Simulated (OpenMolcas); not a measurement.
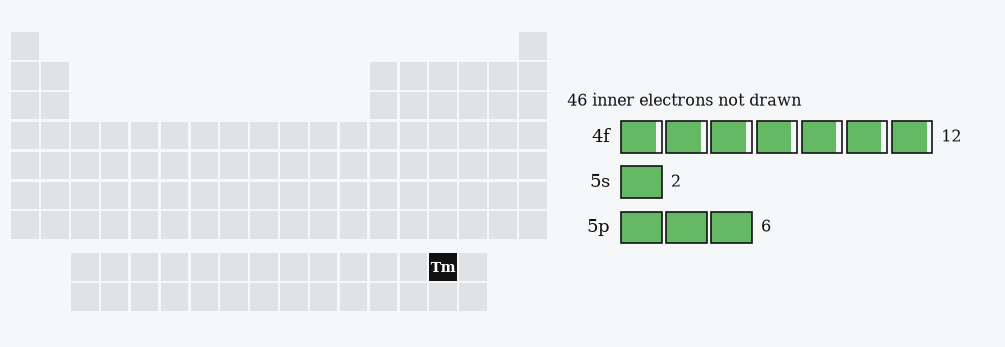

Fig. 1: Left, the place of thulium in the periodic table; right, the outer shells of the leading configuration of the lowest level: a box for each of the 2l + 1 orbitals, shaded by the share of the shell that is filled, with the electron count at the right.

**Tm³⁺: multiconfigurational calculation (part 1 of 2)**

System: Tm³⁺, among 12 point charges of −0.5 e at 2.97 Å, cuboctahedron (Oh), whose field is part of the energies.
Method: state-averaged CASSCF, active space 12 electrons in the shell 4f, basis ANO-RCC-VTZP, DKH2 scalar Hamiltonian, spin-orbit coupling by RASSI with atomic mean-field integrals (OpenMolcas).

### The input
```
&GATEWAY
Coord
1

Tm 0.0 0.0 0.0
Basis=ANO-RCC-VTZP
Group=XYZ
NoMove
AngMom=0.0 0.0 0.0
AMFI
XField
6 Angstrom 0
2.100107 2.100107 0.000000 -0.500000
2.100107 -2.100107 0.000000 -0.500000
0.000000 2.100107 2.100107 -0.500000
0.000000 2.100107 -2.100107 -0.500000
2.100107 0.000000 2.100107 -0.500000
2.100107 0.000000 -2.100107 -0.500000
&SEWARD
&RASSCF
FileOrb=start.orb
Symmetry=1
Spin=3
nActEl=12 0 0
Inactive=15 12
Ras2=0 7
CIRoot=21 21 1
SDav=21
CIMx=300
Iter=120 100
PrWF=0.3
OrbListing=Nothing
MaxOrb=0
>>> COPY $Project.JobIph JOB001
&RASSCF
FileOrb=start.orb
Symmetry=1
Spin=1
nActEl=12 0 0
Inactive=15 12
Ras2=0 7
CIRoot=28 28 1
SDav=28
CIMx=300
Iter=120 100
PrWF=0.3
OrbListing=Nothing
MaxOrb=0
CIOnly
>>> COPY $Project.JobIph JOB002
&RASSI
NrOfJobIphs=2 21 27
1 2 3 4 5 6 7 8 9 10 11 12 13 14 15 16 17 18 19 20 21
1 2 3 4 5 6 7 8 9 10 11 12 13 14 15 16 17 18 19 20 21 22 23 24 25 26 27
IphNames
JOB001
JOB002
EJob
SpinOrbit
DIPRint=1.0
SOCoupling=1000.0
Subsets=2
Property=9
'ANGMOM' 1 'ANGMOM' 2 'ANGMOM' 3 'MLTPL  1' 1 'MLTPL  1' 2 'MLTPL  1' 3
'AMFI' 1 'AMFI' 2 'AMFI' 3
SOProperty=3
'ANGMOM' 1 'ANGMOM' 2 'ANGMOM' 3
```

The file start.orb holds starting orbitals from an earlier step. A driver script formed the levels outside the program, from RASSI's spin-orbit matrix and the active-space energies, averaged over the components of each term or state.

Hardware: 1 thread of Intel Xeon (Sapphire Rapids), 192 GiB of memory available, shared host.

Launched with:
```bash
OMP_NUM_THREADS=1 MOLCAS_MEM=2252 MOLCAS_PROJECT=a pymolcas a.inp > a.log  # once for each step of the input, in one work folder
```

### Log (extracts)
```
--- SEWARD ---
Basis set label: TM.ANO-RCC...8S7P5D3F2G1H.

      Electronic valence basis set:
      ------------------
      Associated Effective Charge  69.000000 au
      Associated Actual Charge     69.000000 au
      Nuclear Model: Point charge

      Shell  nPrim  nBasis  Cartesian Spherical Contaminant
         s      25       8        X
         p      22       7        X
         d      15       5                 X
         f      11       3                 X
         g       4       2                 X
         h       2       1                 X
                  Relativistic Douglas-Kroll-Hess integrals:
                    - DKH order of Hamiltonian: 2
                    - DKH order of Properties : 0
                  Atomic mean-field integrals
--- RASSCF ---
Wave function specifications:
      -----------------------------

      Number of closed shell electrons          54
      Number of electrons in active shells      12
      Max number of holes in RAS1 space          0
      Max nr of electrons in RAS3 space          0
      Number of inactive orbitals               27
      Number of active orbitals                  7
      Number of secondary orbitals              70
      Spin quantum number                      1.0
      State symmetry                             1
Orbital specifications:
      -----------------------

      Symmetry species                           1   2
                                                ag  au
      Frozen orbitals                            0   0
      Inactive orbitals                         15  12
      Active orbitals                            0   7
      RAS1 orbitals                              0   0
      RAS2 orbitals                              0   7
      RAS3 orbitals                              0   0
      Secondary orbitals                        36  34
      Deleted orbitals                           0   0
      Number of basis functions                 51  53
      Number of CSFs                            21
      Number of root(s) required                21
      Iter CI   SX   CI       RASSCF       Energy    max ROT     max BLB   max BLB  Level Ln srch  Step   QN
          iter iter root      energy       change     param      element    value   shift minimum  type update
 Nr of preliminary CI iterations:   1
      Total energies have been shifted. Add               -13000.00 au
        1   1   10    0  -556.37714976    0.00E+00   7.21E-02   18  34 2  4.27E-01*  0.02   0.00    SX    NO
        2   1   12    0  -556.40641278   -2.93E-02*  7.37E-02   16  32 2 -4.37E-01*  0.00   0.00    SX    NO
        3   1   10    0  -556.35039261    5.60E-02*  7.79E-02   16  32 2  5.39E-01*  0.04   0.00    SX    NO
        4   1   12    0  -556.34062353    9.77E-03*  8.34E-02   16  32 2 -5.19E-01*  0.00   0.00    SX    NO
        5   1   10    0  -556.28621583    5.44E-02*  2.59E-02   16  32 2  6.17E-01*  0.07   0.48    LS   YES
        6   1   10    0  -556.51490759   -2.29E-01*  3.41E-02   16  32 2  2.48E-01*  0.00   1.68    SX   YES
        7   1   11    0  -556.53262146   -1.77E-02*  2.81E-02   16  32 2 -1.87E-01*  0.00   0.56    SX   YES
        8   1   10    0  -556.53723394   -4.61E-03*  2.61E-02   16  32 2  1.75E-01*  0.00   0.53    SX   YES
        9   1   11    0  -556.54130839   -4.07E-03*  2.43E-02   16  32 2 -1.55E-01*  0.00   0.52    SX   YES
       10   1   10    0  -556.54240104   -1.09E-03*  2.34E-02   16  32 2  1.54E-01*  0.00   0.51    SX   YES
       11   1   11    0  -556.54419020   -1.79E-03*  2.27E-02   16  32 2 -1.43E-01*  0.00   0.51    SX   YES
       12   1   10    0  -556.54438875   -1.99E-04*  2.23E-02   16  32 2  1.45E-01*  0.00   0.50    SX   YES
       13   1   11    0  -556.54543863   -1.05E-03*  2.19E-02   16  32 2 -1.37E-01*  0.00   0.51    SX   YES
       14   1   10    0  -556.54530093    1.38E-04*  1.58E-02   16  32 2  1.40E-01*  0.00   0.50    SX   YES
       15   1   10    0  -556.55708559   -1.18E-02*  4.76E-03   16  32 2 -6.05E-02*  0.00   0.69    QN   YES
       16   1    7    0  -556.55989296   -2.81E-03*  1.58E-04   16  39 2  8.25E-04*  0.00   0.99    QN   YES
       17   1    7    0  -556.55989471   -1.75E-06* -3.10E-05   15  18 1 -1.83E-04*  0.00   1.10    QN   YES
       18   1    5    0  -556.55989476   -5.10E-08* -1.94E-06    9  18 1  2.28E-05   0.00   1.03    QN   YES
       19   1    3    0  -556.55989476   -2.31E-10   2.04E-07    9  18 1  1.70E-06   0.00   1.05    QN   YES
      Convergence after 19 iterations
       20   1    3    0  -556.55989476    4.37E-11   2.04E-07   14  37 2 -1.36E-07   0.00   1.05    QN   YES
      Natural orbitals and occupation numbers for root  1
      sym 2:   1.675441   1.950874   1.373685   2.000000   1.373685   1.675441   1.950874
      Natural orbitals and occupation numbers for root  2
      sym 2:   1.674903   2.000000   1.373942   1.674903   1.951155   1.373942   1.951155
      Natural orbitals and occupation numbers for root  3
      sym 2:   1.370224   1.946934   1.682842   2.000000   1.946934   1.682842   1.370224
::    RASSCF root number  1 Total energy: -13556.59648293
::    RASSCF root number  2 Total energy: -13556.59648293
::    RASSCF root number  3 Total energy: -13556.59648293
::    RASSCF root number  4 Total energy: -13556.59643388
::    RASSCF root number  5 Total energy: -13556.59643388
::    RASSCF root number  6 Total energy: -13556.59643388
::    RASSCF root number  7 Total energy: -13556.59641534
::    RASSCF root number  8 Total energy: -13556.59641534
::    RASSCF root number  9 Total energy: -13556.59639936
::    RASSCF root number 10 Total energy: -13556.59639936
::    RASSCF root number 11 Total energy: -13556.59639936
::    RASSCF root number 12 Total energy: -13556.55990683
::    RASSCF root number 13 Total energy: -13556.55990683
::    RASSCF root number 14 Total energy: -13556.55990683
::    RASSCF root number 15 Total energy: -13556.55988655
::    RASSCF root number 16 Total energy: -13556.55988655
::    RASSCF root number 17 Total energy: -13556.55988655
::    RASSCF root number 18 Total energy: -13556.55988282
::    RASSCF root number 19 Total energy: -13556.42591595
::    RASSCF root number 20 Total energy: -13556.42591594
::    RASSCF root number 21 Total energy: -13556.42591594
--- RASSCF ---
Wave function specifications:
      -----------------------------

      Number of closed shell electrons          54
      Number of electrons in active shells      12
      Max number of holes in RAS1 space          0
      Max nr of electrons in RAS3 space          0
      Number of inactive orbitals               27
      Number of active orbitals                  7
      Number of secondary orbitals              70
      Spin quantum number                      0.0
      State symmetry                             1
Orbital specifications:
      -----------------------

      Symmetry species                           1   2
                                                ag  au
      Frozen orbitals                            0   0
      Inactive orbitals                         15  12
      Active orbitals                            0   7
      RAS1 orbitals                              0   0
      RAS2 orbitals                              0   7
      RAS3 orbitals                              0   0
      Secondary orbitals                        36  34
      Deleted orbitals                           0   0
      Number of basis functions                 51  53
      Number of CSFs                            28
      Number of root(s) required                28
      Iter CI   SX   CI       RASSCF       Energy    max ROT     max BLB   max BLB  Level Ln srch  Step   QN
          iter iter root      energy       change     param      element    value   shift minimum  type update
 Nr of preliminary CI iterations:   1
        1   1    0    0-13556.47399967    0.00E+00   0.00E+00   17  33 2 -7.77E-03*  0.00   0.00    SX    NO
      Natural orbitals and occupation numbers for root  1
      sym 2:   0.908087   1.727538   1.969766   1.727539   1.969766   1.969766   1.727538
      Natural orbitals and occupation numbers for root  2
      sym 2:   1.922941   1.349320   1.727739   2.000000   1.349320   1.922941   1.727739
      Natural orbitals and occupation numbers for root  3
      sym 2:   1.224176   2.000000   1.960237   1.960237   1.815587   1.224176   1.815587
::    RASSCF root number  1 Total energy: -13556.55487976
::    RASSCF root number  2 Total energy: -13556.55487681
::    RASSCF root number  3 Total energy: -13556.55487681
::    RASSCF root number  4 Total energy: -13556.55487681
::    RASSCF root number  5 Total energy: -13556.55487472
::    RASSCF root number  6 Total energy: -13556.55487472
::    RASSCF root number  7 Total energy: -13556.55478048
::    RASSCF root number  8 Total energy: -13556.55478048
::    RASSCF root number  9 Total energy: -13556.55478048
::    RASSCF root number 10 Total energy: -13556.46765989
::    RASSCF root number 11 Total energy: -13556.46765989
::    RASSCF root number 12 Total energy: -13556.46765989
::    RASSCF root number 13 Total energy: -13556.46760006
::    RASSCF root number 14 Total energy: -13556.46760006
::    RASSCF root number 15 Total energy: -13556.44034326
::    RASSCF root number 16 Total energy: -13556.44033276
::    RASSCF root number 17 Total energy: -13556.44033276
::    RASSCF root number 18 Total energy: -13556.44033276
::    RASSCF root number 19 Total energy: -13556.44032018
::    RASSCF root number 20 Total energy: -13556.44032018
::    RASSCF root number 21 Total energy: -13556.44032018
::    RASSCF root number 22 Total energy: -13556.44028207
::    RASSCF root number 23 Total energy: -13556.44026432
::    RASSCF root number 24 Total energy: -13556.44026432
::    RASSCF root number 25 Total energy: -13556.44026432
::    RASSCF root number 26 Total energy: -13556.44025925
::    RASSCF root number 27 Total energy: -13556.44025925
::    RASSCF root number 28 Total energy: -13556.21631440
```

(Continued in part 2.) Outcome of the run: converged.

The OpenMolcas run behind this took 21 s on one thread of Intel Xeon Platinum 8488C (Sapphire Rapids). The machine was shared, so the time is rough.
